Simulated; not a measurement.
# LaP (Fm-3m): vibrational entropy S against temperature, fitted and tested on a withheld row

System: LaP (Fm-3m), 1 La and 1 P in the cell. Cell as run: a = 4.228, b = 4.228, c = 4.228 Å, angles 60.0, 60.0, 60.0°, 2 atoms. From the study “Lattice dynamics of LaP (Fm-3m)”.

Method: DFT PBEsol, scalar-relativistic, plane waves, PAW. Settings shared by all rows: cutoff 420 eV, 12×12×12 k-mesh, 4×4×4 q-mesh, Methfessel-Paxton occupations, smearing width 0.15 eV. Spin-orbit coupling is left out, which can matter for the heavy elements here. These are harmonic frequencies at zero temperature: anharmonic shifts, linewidths and thermal expansion are left out.

Harmonic thermodynamic functions per atom, from the density of states. Interpolated from a 4×4×4 q mesh.

The table, with one value held back:

```tsv
temperature (K)	vibrational entropy S (J/mol-atom/K)
0	0.00
50	3.14
100	11.13
200	24.58
300	33.85
400	40.72
500	46.14
600	?
700	54.40
800	57.70
900	60.62
1000	63.23
```

Q: Choose a law, fit it, and give the withheld vibrational entropy S (temperature = 600 K).

**Law.** At high temperature the harmonic entropy is S = 3R [ln(T/θ₀) + 1] + b/T², with kθ₀ the geometric mean of ħω, so S − 3R ln T is a straight line in 1/T² (3R = 24.943 J/(mol K), T in K). Only rows from 300 K up are used. In symbols, S − 3R ln T = c0 + c1 (10⁴/T²), with vibrational entropy S in J/mol-atom/K.

**Fit.** Least squares on 7 rows: the means are 0.0388556 for 10⁴/T² and -108.885 for S − 3R ln T; the sums about the means are Sxx = 0.00819644 and Sxy = 0.0529031. So c1 = Sxy/Sxx = 6.4544 and c0 = -108.885 − c1 × 0.0388556 = -109.136.

```tsv
temperature (K)	10⁴/T²	S − 3R ln T	computed	fit	computed − fit
300	0.11111	-108.4217	33.85	33.853	-0.003
400	0.0625	-108.7275	40.72	40.715	0.005
500	0.04	-108.8735	46.14	46.136	0.004
700	0.020408	-109.0062	54.40	54.402	-0.002
800	0.015625	-109.0369	57.70	57.702	-0.002
900	0.012346	-109.0549	60.62	60.619	0.001
1000	0.01	-109.0729	63.23	63.231	-0.001
```

The intercept is 3R (1 − ln θ₀), so θ₀ = exp(1 − c0/3R) = 216 K, or 150 cm⁻¹.

**Prediction.** At temperature = 600 K, 10⁴/T² = 0.027778, the fit gives S − 3R ln T = -108.9567, so the law predicts 50.604 J/mol-atom/K. The computed value is 50.61 J/mol-atom/K, within one unit of its last digit of the prediction. The row lies between fitted rows, so this is an interpolation.

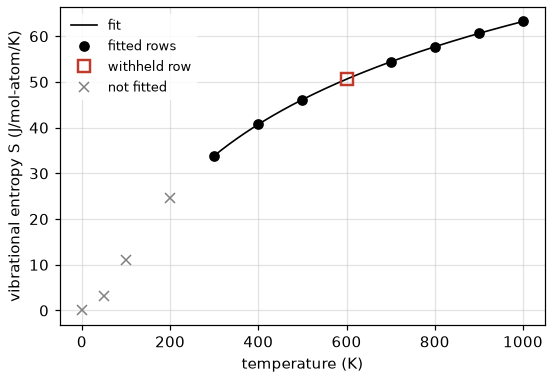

The rows, the fitted law and the withheld row.

Measured cost: 83 s on 4 threads of AMD EPYC 9R45 (Zen 5), shared host (DFPT phonons, PBEsol, LaP, 2 atoms, k-mesh 12×12×12, cutoff 420 eV, q-mesh 4×4×4).

[Logs are printed without paths, hosts, clocks, repeated set-up lines and the standing remarks that a program may print on its own settings, such as how far it seeks lower states.]

[Hosts, paths, dates, database ids (printed as entryN), source tags and the programs' standing remarks are cut or masked in the printed files.]
